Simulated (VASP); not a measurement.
# Electronic density of states of TiAu

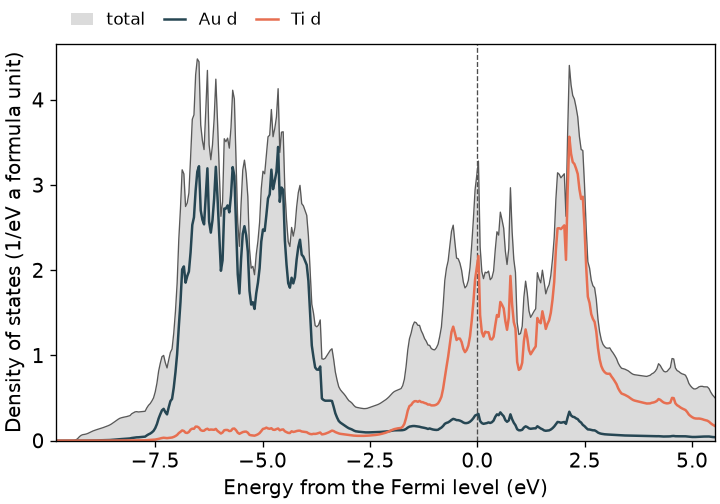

TiAu, orthorhombic, space group Pmma (No. 51), with a = 4.554 Å, b = 2.809 Å and c = 4.864 Å. Calculated in VASP with the PBEsol-D3(BJ) functional (9 × 14 × 8 k-points). The cell was relaxed with PBEsol-D3(BJ). Zero is the Fermi level.

At the Fermi level there are 3.4 states per eV and formula unit; within 0.3 eV of it the states are mostly Ti d (about 65 %). That is more than the 1.5 that the 2 eV below average. Free of electron–phonon enhancement, the electronic heat capacity that goes with it has γ = 8.0 mJ/(mol K²). From about −9.3 eV up to zero the filled states follow one another without a break and hold 15 electrons a formula unit; taken together they are mostly Au d (about 55 %), then Ti d (15 %). The uppermost eV alone is mostly Ti d (about 55 %). The run's other 8 electrons a formula unit lie deeper. The curves by orbital and the shares of the total count only what lies inside spheres round the atoms; the rest lies between them. No spin–orbit coupling is included, which for Au changes the states noticeably.

The run (VASP, SCF and DOS, PBEsol+D3(BJ), TiAu, 4 atoms, k-mesh 9×14×8, cutoff 400 eV) took 27 s on 4 MPI ranks of Intel Xeon 6975P-C (Granite Rapids), shared host.
